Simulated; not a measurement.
# Vibrational spectrum of crystalline Zr

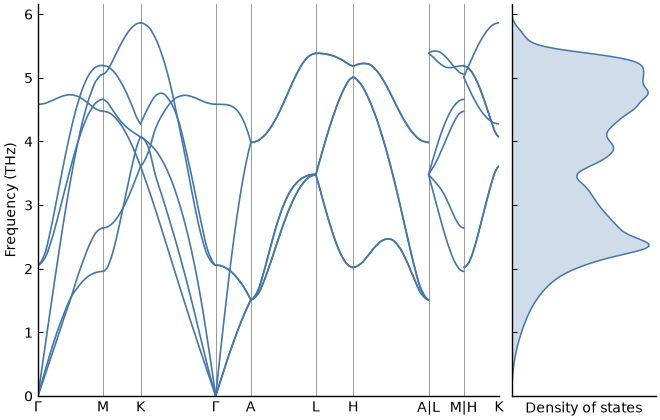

Zirconium (Zr, space group P6₃/mmc, No. 194), a = 3.232 Å and c = 5.179 Å. The plot shows phonons computed with PBE by linear response on a 3 × 3 × 2 mesh of wavevectors. The density of states is smoothed a little.

The top of the dispersion is 5.86 THz, reached at K. Half of the modes lie below 3.78 THz. Along Γ–A, for example, the two lowest branches coincide: they are the transverse acoustic pair, which reaches 1.51 THz at A. With these modes the heat capacity at 300 K is 97 % of the Dulong–Petit value. The zero-point energy comes to 22.6 meV per atom.

Cost of the run (DFPT phonons and electron-phonon coupling, PBE, Zr, 2 atoms, k-mesh 12×12×6, cutoff 789.1 eV, q-mesh 3×3×2): 2.3 min of wall time on 16 threads of Arm Neoverse V2, shared host.
